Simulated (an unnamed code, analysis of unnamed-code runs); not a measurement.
# AlN (P6_3mc): the host for defect calculations, part 3 of 3

Aim: the runs on the perfect crystal AlN (P6_3mc) that a defect calculation needs first.

unnamed code; plane-wave PAW DFT, PBE; relaxation of the host's cell and atoms; PAW set soft_1 (the session's first sound run).

So far. Step 2 (Host cell relaxation): Little changed from the start: no atom moved by 0.005 Å and no cell edge by 0.1 %.

### Step 6. Defect free supercell relaxed from displaced atoms

This step: plane-wave PAW DFT, PBE; relaxation of the defect-free supercell from random displacements, a test of the host's stability; PAW set soft_1 (unnamed code).

Contents of pristine.rattled/input.yaml:

```yaml
crystal:
  lattice:
    - [9.3892708731, 8.66e-08, 0.0]
    - [-4.6946355116, 8.1313470558, 0.0]
    - [0.0, 0.0, 10.0348066097]
  atoms:
    - { symbol: Al, position: [0.2222222222, 0.1111111111, 0.2496176868] }
    - { symbol: Al, position: [0.1111111111, 0.2222222222, 0.4996176868] }
    - { symbol: "N", position: [0.2222222222, 0.1111111111, 0.4403823132] }
    - { symbol: "N", position: [0.1111111111, 0.2222222222, 0.1903823132] }
    - { symbol: Al, position: [0.2222222222, 0.1111111111, 0.7496176868] }
    - { symbol: Al, position: [0.1111111111, 0.2222222222, 0.9996176868] }
    - { symbol: "N", position: [0.2222222222, 0.1111111111, 0.9403823132] }
    - { symbol: "N", position: [0.1111111111, 0.2222222222, 0.6903823132] }
    - { symbol: Al, position: [0.2222222222, 0.4444444444, 0.2496176868] }
    - { symbol: Al, position: [0.1111111111, 0.5555555556, 0.4996176868] }
    - { symbol: "N", position: [0.2222222222, 0.4444444444, 0.4403823132] }
    - { symbol: "N", position: [0.1111111111, 0.5555555556, 0.1903823132] }
    - { symbol: Al, position: [0.2222222222, 0.4444444444, 0.7496176868] }
    - { symbol: Al, position: [0.1111111111, 0.5555555556, 0.9996176868] }
    - { symbol: "N", position: [0.2222222222, 0.4444444444, 0.9403823132] }
    - { symbol: "N", position: [0.1111111111, 0.5555555556, 0.6903823132] }
    - { symbol: Al, position: [0.2222222222, 0.7777777778, 0.2496176868] }
    - { symbol: Al, position: [0.1111111111, 0.8888888889, 0.4996176868] }
    - { symbol: "N", position: [0.2222222222, 0.7777777778, 0.4403823132] }
    - { symbol: "N", position: [0.1111111111, 0.8888888889, 0.1903823132] }
    - { symbol: Al, position: [0.2222222222, 0.7777777778, 0.7496176868] }
    - { symbol: Al, position: [0.1111111111, 0.8888888889, 0.9996176868] }
    - { symbol: "N", position: [0.2222222222, 0.7777777778, 0.9403823132] }
    - { symbol: "N", position: [0.1111111111, 0.8888888889, 0.6903823132] }
    - { symbol: Al, position: [0.5555555556, 0.1111111111, 0.2496176868] }
    - { symbol: Al, position: [0.4444444444, 0.2222222222, 0.4996176868] }
    - { symbol: "N", position: [0.5555555556, 0.1111111111, 0.4403823132] }
    - { symbol: "N", position: [0.4444444444, 0.2222222222, 0.1903823132] }
    - { symbol: Al, position: [0.5555555556, 0.1111111111, 0.7496176868] }
    - { symbol: Al, position: [0.4444444444, 0.2222222222, 0.9996176868] }
    - { symbol: "N", position: [0.5555555556, 0.1111111111, 0.9403823132] }
    - { symbol: "N", position: [0.4444444444, 0.2222222222, 0.6903823132] }
    - { symbol: Al, position: [0.5555555556, 0.4444444444, 0.2496176868] }
    - { symbol: Al, position: [0.4444444444, 0.5555555556, 0.4996176868] }
    - { symbol: "N", position: [0.5555555556, 0.4444444444, 0.4403823132] }
    - { symbol: "N", position: [0.4444444444, 0.5555555556, 0.1903823132] }
    - { symbol: Al, position: [0.5555555556, 0.4444444444, 0.7496176868] }
    - { symbol: Al, position: [0.4444444444, 0.5555555556, 0.9996176868] }
    - { symbol: "N", position: [0.5555555556, 0.4444444444, 0.9403823132] }
    - { symbol: "N", position: [0.4444444444, 0.5555555556, 0.6903823132] }
    - { symbol: Al, position: [0.5555555556, 0.7777777778, 0.2496176868] }
    - { symbol: Al, position: [0.4444444444, 0.8888888889, 0.4996176868] }
    - { symbol: "N", position: [0.5555555556, 0.7777777778, 0.4403823132] }
    - { symbol: "N", position: [0.4444444444, 0.8888888889, 0.1903823132] }
    - { symbol: Al, position: [0.5555555556, 0.7777777778, 0.7496176868] }
    - { symbol: Al, position: [0.4444444444, 0.8888888889, 0.9996176868] }
    - { symbol: "N", position: [0.5555555556, 0.7777777778, 0.9403823132] }
    - { symbol: "N", position: [0.4444444444, 0.8888888889, 0.6903823132] }
    - { symbol: Al, position: [0.8888888889, 0.1111111111, 0.2496176868] }
    - { symbol: Al, position: [0.7777777778, 0.2222222222, 0.4996176868] }
    - { symbol: "N", position: [0.8888888889, 0.1111111111, 0.4403823132] }
    - { symbol: "N", position: [0.7777777778, 0.2222222222, 0.1903823132] }
    - { symbol: Al, position: [0.8888888889, 0.1111111111, 0.7496176868] }
    - { symbol: Al, position: [0.7777777778, 0.2222222222, 0.9996176868] }
    - { symbol: "N", position: [0.8888888889, 0.1111111111, 0.9403823132] }
    - { symbol: "N", position: [0.7777777778, 0.2222222222, 0.6903823132] }
    - { symbol: Al, position: [0.8888888889, 0.4444444444, 0.2496176868] }
    - { symbol: Al, position: [0.7777777778, 0.5555555556, 0.4996176868] }
    - { symbol: "N", position: [0.8888888889, 0.4444444444, 0.4403823132] }
    - { symbol: "N", position: [0.7777777778, 0.5555555556, 0.1903823132] }
    - { symbol: Al, position: [0.8888888889, 0.4444444444, 0.7496176868] }
    - { symbol: Al, position: [0.7777777778, 0.5555555556, 0.9996176868] }
    - { symbol: "N", position: [0.8888888889, 0.4444444444, 0.9403823132] }
    - { symbol: "N", position: [0.7777777778, 0.5555555556, 0.6903823132] }
    - { symbol: Al, position: [0.8888888889, 0.7777777778, 0.2496176868] }
    - { symbol: Al, position: [0.7777777778, 0.8888888889, 0.4996176868] }
    - { symbol: "N", position: [0.8888888889, 0.7777777778, 0.4403823132] }
    - { symbol: "N", position: [0.7777777778, 0.8888888889, 0.1903823132] }
    - { symbol: Al, position: [0.8888888889, 0.7777777778, 0.7496176868] }
    - { symbol: Al, position: [0.7777777778, 0.8888888889, 0.9996176868] }
    - { symbol: "N", position: [0.8888888889, 0.7777777778, 0.9403823132] }
    - { symbol: "N", position: [0.7777777778, 0.8888888889, 0.6903823132] }
basis:
  ecutwfc: 420
  xc_grid: 2
hamiltonian:
  xc: pbe
  pseudopotentials: { kind: paw, paw: { folder: soft_1 } }
kpoints:
  mp_grid: { grid: [1, 1, 1] }
scf:
  occupations: { method: fermi_dirac, width: 0.01 }
  max_iter: 80
output:
  forces: true
relax:
  f_tol: 0.01
  max_steps: 120
  random_displacement: { amplitude: 0.08, seed: 318 }
checkpoint:
  write: "../pristine.rattled.run"
  compress: false
  write_wavefunctions: false
  write_every: 100000
```

Started as:

```bash
$ dft run input.yaml --threads 4 --pin off --max-ram 7536MiB --backend cpu --events-out ev --progress --plain --runs-dir out
```

Numbers of over 12 decimals in the logs are rounded to 6 here.

The program printed:

```text
[...]
Crystal: 72 atoms, lattice volume = 766.132 Å³
Basis set: ecut = 420 eV, 14913 PW (Γ), exchange–correlation on 128×128×144 points (8 copies of the dense FFT grid, shifted against one another)
Bands: 216, of which v1, the nominal top of the filled ones, is band 144 counted from 1 (143 counted from 0)
Symmetry: 1 space group operations
k-points: 1
[...]
SCF iter   1: F=—  HF=-33319.132342 eV  |F-HF|=—  |Δ(HF+E_count)|=         —  Δρ=1.39e-1  dr2=1.83e2  ethr=3.10e-3  ⟨swp⟩=6.0  Hψ=957  notcnv=0  defer=3
[...]
SCF iter   9: F=-33265.270624 eV  HF=-33265.270624 eV  |F-HF|=5.07e-7  |Δ(HF+E_count)|=   3.16e-6  Δρ=1.01e-5  dr2=7.57e-7  ethr=8.68e-10  ⟨swp⟩=3.0  Hψ=508  notcnv=0
SCF 1 converged in 9 iterations: F = -33265.270624 eV  dr2 = 7.57e-7
[...]
relax step   1: F+E_penalty+E_count = -33265.27062351 eV  Δ(F+E_penalty+E_count) = +0.000e0 eV  max|allowed force component| = 2.781e0 eV/Å  Δτ_max = 0.0000 Å  (9 SCF iters, dr2 threshold 2.50e-6 eV, accepted)
[...]
relax step   2: F+E_penalty+E_count = -33268.59528632 eV  Δ(F+E_penalty+E_count) = -3.325e0 eV  max|allowed force component| = 1.603e0 eV/Å  Δτ_max = 0.0775 Å  (6 SCF iters, dr2 threshold 1.00e-4 eV, accepted)
relax step   3: F+E_penalty+E_count = -33270.03680057 eV  Δ(F+E_penalty+E_count) = -1.442e0 eV  max|allowed force component| = 2.464e-2 eV/Å  Δτ_max = 0.0700 Å  (5 SCF iters, dr2 threshold 1.00e-4 eV, accepted)
relax step   4: F+E_penalty+E_count = -33270.03682144 eV  Δ(F+E_penalty+E_count) = -2.087e-5 eV  max|allowed force component| = 2.480e-2 eV/Å  Δτ_max = 0.0000 Å  (4 SCF iters, accepted)
SCF iter   1: F=—  HF=-33270.037563 eV  |F-HF|=—  |Δ(HF+E_count)|=         —  Δρ=1.69e-4  dr2=2.52e-4  ethr=1.64e-6  ⟨swp⟩=3.0  Hψ=392  notcnv=0  defer=67
[...]
SCF iter   5: F=-33270.037223 eV  HF=-33270.037223 eV  |F-HF|=1.76e-8  |Δ(HF+E_count)|=   6.17e-8  Δρ=2.00e-6  dr2=2.97e-8  ethr=3.47e-11  ⟨swp⟩=3.0  Hψ=508  notcnv=0
SCF 5 converged in 5 iterations: F = -33270.037223 eV  dr2 = 2.97e-8
relax step   5: F+E_penalty+E_count = -33270.03722307 eV  Δ(F+E_penalty+E_count) = -4.016e-4 eV  max|allowed force component| = 4.991e-4 eV/Å  Δτ_max = 0.0023 Å  (5 SCF iters, accepted)
SCF converged after 5 iterations
Free energy (F): -33270.037223 eV
[...]
Internal energy: -33270.037223 eV  (E = F + TS)
E sigma→0 (E₀):  -33270.037223 eV
Fermi energy:    9.015226 eV
[...]
--- Forces (eV/Å), atoms counted from 1 ---
  atom   1  Al     0.00003818    -0.00003235    -0.00020576
  atom   2  Al    -0.00018593    -0.00007427    -0.00023523
  atom   3  N      0.00006683    -0.00018747     0.00021663
  atom   4  N     -0.00004880    -0.00004941     0.00004902
  atom   5  Al    -0.00020133    -0.00007278     0.00000720
  atom   6  Al    -0.00003059    -0.00001190    -0.00005148
  atom   7  N     -0.00007572     0.00003625     0.00001136
  atom   8  N     -0.00000188    -0.00014243     0.00001915
  atom   9  Al    -0.00014606     0.00000161    -0.00031312
  atom  10  Al    -0.00002939    -0.00004960    -0.00007449
  atom  11  N     -0.00016226     0.00009284     0.00003815
  atom  12  N     -0.00002758     0.00008209     0.00004456
  atom  13  Al    -0.00001521    -0.00007628    -0.00013414
  atom  14  Al     0.00002334    -0.00003081    -0.00014224
  atom  15  N     -0.00003416     0.00009384     0.00004591
  atom  16  N     -0.00017869     0.00020821    -0.00009494
  atom  17  Al     0.00004348    -0.00018216    -0.00021459
  atom  18  Al    -0.00007283     0.00002449     0.00005932
  atom  19  N      0.00011158     0.00000460     0.00020173
  atom  20  N      0.00016910     0.00012276     0.00003601
  atom  21  Al    -0.00001732    -0.00006019    -0.00005316
  atom  22  Al     0.00008957     0.00009179     0.00027753
  atom  23  N      0.00012869     0.00002059    -0.00006882
  atom  24  N      0.00017787    -0.00003062    -0.00020994
  atom  25  Al     0.00004321     0.00019294    -0.00032801
  atom  26  Al    -0.00001903    -0.00003708    -0.00030839
  atom  27  N      0.00003500    -0.00016167     0.00049736
  atom  28  N      0.00002486    -0.00016783     0.00033103
  atom  29  Al     0.00006913    -0.00014823    -0.00010942
  atom  30  Al     0.00000892     0.00003899     0.00004355
  atom  31  N     -0.00007361     0.00005971     0.00022890
  atom  32  N      0.00015586    -0.00011996     0.00016622
  atom  33  Al     0.00009683    -0.00017670    -0.00021250
  atom  34  Al     0.00003908     0.00009262    -0.00023570
  atom  35  N      0.00003692     0.00004121     0.00017122
  atom  36  N      0.00001763     0.00008108     0.00012039
  atom  37  Al    -0.00022060     0.00014797     0.00003743
  atom  38  Al     0.00021110     0.00005916    -0.00014843
  atom  39  N     -0.00005071     0.00013693     0.00003171
  atom  40  N     -0.00007871    -0.00009238     0.00030059
[...]
atom  61  Al     0.00024908     0.00004037    -0.00010911
  atom  62  Al    -0.00031045    -0.00008640    -0.00004921
  atom  63  N      0.00000785     0.00000210    -0.00000873
  atom  64  N      0.00011163    -0.00016509    -0.00021103
  atom  65  Al     0.00006980     0.00011830     0.00032532
  atom  66  Al     0.00004092     0.00009005    -0.00001963
  atom  67  N     -0.00002607    -0.00006809    -0.00003200
  atom  68  N     -0.00001679     0.00011305     0.00001866
  atom  69  Al    -0.00012750     0.00001378     0.00032670
  atom  70  Al    -0.00002268    -0.00009777    -0.00000227
  atom  71  N     -0.00008225    -0.00003585    -0.00006960
  atom  72  N      0.00020823     0.00015130     0.00006411
  max |Σ_I F_I| component: 1.26e-4 eV/Å
--- Relaxed structure (5 steps of the walk, 5 accepted, 0 SCFs on fresh bases) ---
  F+E_penalty+E_count = -33270.03722307 eV   max|allowed force component| = 4.991e-4 eV/Å
  atoms:
    - { symbol: Al, position: [0.222842, 0.110645, 0.249313] }
    - { symbol: Al, position: [0.111732, 0.221756, 0.499316] }
    - { symbol: N, position: [0.222843, 0.110646, 0.440653] }
    - { symbol: N, position: [0.111732, 0.221756, 0.190654] }
    - { symbol: Al, position: [0.222844, 0.110646, 0.749314] }
    - { symbol: Al, position: [0.111732, 0.221755, 0.999314] }
    - { symbol: N, position: [0.222843, 0.110644, 0.940653] }
    - { symbol: N, position: [0.111732, 0.221756, 0.690655] }
    - { symbol: Al, position: [0.222842, 0.443977, 0.249317] }
    - { symbol: Al, position: [0.111730, 0.555088, 0.499315] }
    - { symbol: N, position: [0.222843, 0.443977, 0.440656] }
    - { symbol: N, position: [0.111730, 0.555087, 0.190656] }
    - { symbol: Al, position: [0.222843, 0.443978, 0.749315] }
    - { symbol: Al, position: [0.111730, 0.555087, 0.999316] }
    - { symbol: N, position: [0.222841, 0.443976, 0.940654] }
    - { symbol: N, position: [0.111730, 0.555087, 0.690655] }
    - { symbol: Al, position: [0.222839, 0.777311, 0.249314] }
    - { symbol: Al, position: [0.111729, 0.888423, 0.499313] }
    - { symbol: N, position: [0.222838, 0.777310, 0.440653] }
    - { symbol: N, position: [0.111728, 0.888421, 0.190652] }
    - { symbol: Al, position: [0.222839, 0.777310, 0.749314] }
    - { symbol: Al, position: [0.111728, 0.888421, 0.999311] }
    - { symbol: N, position: [0.222838, 0.777309, 0.940655] }
    - { symbol: N, position: [0.111729, 0.888423, 0.690654] }
    - { symbol: Al, position: [0.556173, 0.110643, 0.249315] }
    - { symbol: Al, position: [0.445065, 0.221757, 0.499314] }
    - { symbol: N, position: [0.556175, 0.110645, 0.440652] }
    - { symbol: N, position: [0.445065, 0.221756, 0.190652] }
    - { symbol: Al, position: [0.556175, 0.110645, 0.749314] }
    - { symbol: Al, position: [0.445065, 0.221755, 0.999313] }
    - { symbol: N, position: [0.556175, 0.110642, 0.940652] }
    - { symbol: N, position: [0.445065, 0.221757, 0.690653] }
    - { symbol: Al, position: [0.556175, 0.443979, 0.249314] }
    - { symbol: Al, position: [0.445064, 0.555089, 0.499315] }
    - { symbol: N, position: [0.556176, 0.443979, 0.440653] }
    - { symbol: N, position: [0.445063, 0.555088, 0.190653] }
    - { symbol: Al, position: [0.556177, 0.443978, 0.749314] }
    - { symbol: Al, position: [0.445063, 0.555088, 0.999314] }
    - { symbol: N, position: [0.556175, 0.443977, 0.940653] }
    - { symbol: N, position: [0.445065, 0.555089, 0.690653] }
    - { symbol: Al, position: [0.556173, 0.777310, 0.249313] }
    - { symbol: Al, position: [0.445058, 0.888421, 0.499315] }
    - { symbol: N, position: [0.556170, 0.777311, 0.440653] }
    - { symbol: N, position: [0.445061, 0.888420, 0.190653] }
    - { symbol: Al, position: [0.556172, 0.777311, 0.749312] }
    - { symbol: Al, position: [0.445060, 0.888420, 0.999314] }
    - { symbol: N, position: [0.556173, 0.777312, 0.940652] }
    - { symbol: N, position: [0.445060, 0.888422, 0.690653] }
    - { symbol: Al, position: [0.889510, 0.110643, 0.249313] }
    - { symbol: Al, position: [0.778398, 0.221756, 0.499315] }
    - { symbol: N, position: [0.889510, 0.110646, 0.440653] }
    - { symbol: N, position: [0.778397, 0.221753, 0.190654] }
    - { symbol: Al, position: [0.889508, 0.110643, 0.749314] }
    - { symbol: Al, position: [0.778397, 0.221753, 0.999315] }
    - { symbol: N, position: [0.889509, 0.110643, 0.940654] }
    - { symbol: N, position: [0.778398, 0.221754, 0.690655] }
    - { symbol: Al, position: [0.889507, 0.443976, 0.249315] }
    - { symbol: Al, position: [0.778399, 0.555089, 0.499314] }
    - { symbol: N, position: [0.889508, 0.443977, 0.440654] }
    - { symbol: N, position: [0.778397, 0.555088, 0.190653] }
    - { symbol: Al, position: [0.889507, 0.443976, 0.749316] }
    - { symbol: Al, position: [0.778399, 0.555089, 0.999313] }
    - { symbol: N, position: [0.889508, 0.443976, 0.940655] }
    - { symbol: N, position: [0.778398, 0.555089, 0.690655] }
    - { symbol: Al, position: [0.889506, 0.777309, 0.249311] }
    - { symbol: Al, position: [0.778394, 0.888422, 0.499311] }
    - { symbol: N, position: [0.889507, 0.777312, 0.440653] }
    - { symbol: N, position: [0.778395, 0.888420, 0.190653] }
    - { symbol: Al, position: [0.889507, 0.777312, 0.749310] }
    - { symbol: Al, position: [0.778395, 0.888421, 0.999312] }
    - { symbol: N, position: [0.889507, 0.777311, 0.940652] }
    - { symbol: N, position: [0.778393, 0.888421, 0.690652] }
```

Elapsed: 15 s, on 4 threads of Arm Neoverse V1, shared host; peak memory 0.82 GiB.

Relaxation path:

```
step  energy less that of the first step (eV)  largest force component (eV/Å)
   1                                   0.0000                          2.7808
   2                                  -3.3247                          1.6034
   3                                  -4.7662                          0.0246
   4                                  -4.7662                          0.0248
   5                                  -4.7666                          0.0005
```

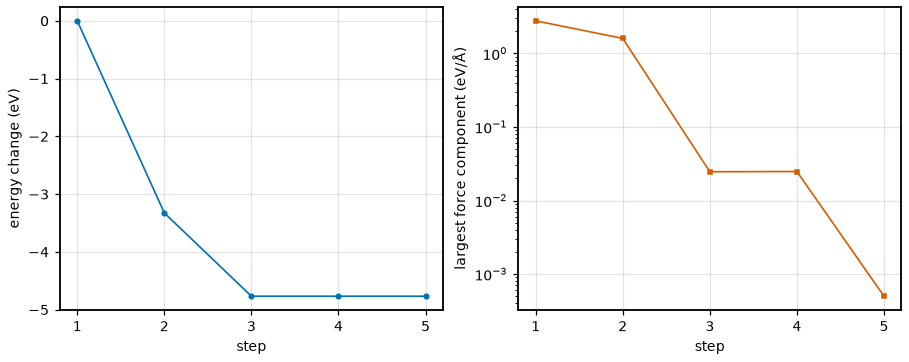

Energy and largest force along the relaxation.

The relaxation ends 66 meV an atom lower than the displaced start, with a largest force component of 5.0e-4 eV/Å.

### Step 7. Outcome

```
primitive cell vectors, lengths                                      : 3.130, 3.130, 5.017 Å
supercell relaxed in its symmetry less the displaced and relaxed one : 0.000 eV
energy an atom at the zone centre alone less that on the dense mesh  : 0.046 eV
```

**Reading.** Step 6: The energy fell by 4.767 eV from the randomly displaced start; the atoms end within 0.005 Å of the sites as typed, once the mean shift is taken out. The displaced cell ends within 0.01 eV of the symmetric one relaxed in its symmetry, so no lower structure shows in this supercell. All at zero temperature.

[Logs are printed without paths, hosts, clocks, repeated set-up lines and the standing remarks that a program may print on its own settings, such as how far it seeks lower states.]

[Hosts, paths, dates, database ids (printed as entryN), source tags and the programs' standing remarks are cut or masked in the printed files.]

[Runs of the host that timed out are not shown.]

[For some hosts the program warned that the k-mesh of the response run may be too coarse for force constants and the static dielectric constant; such warnings are not always shown.]
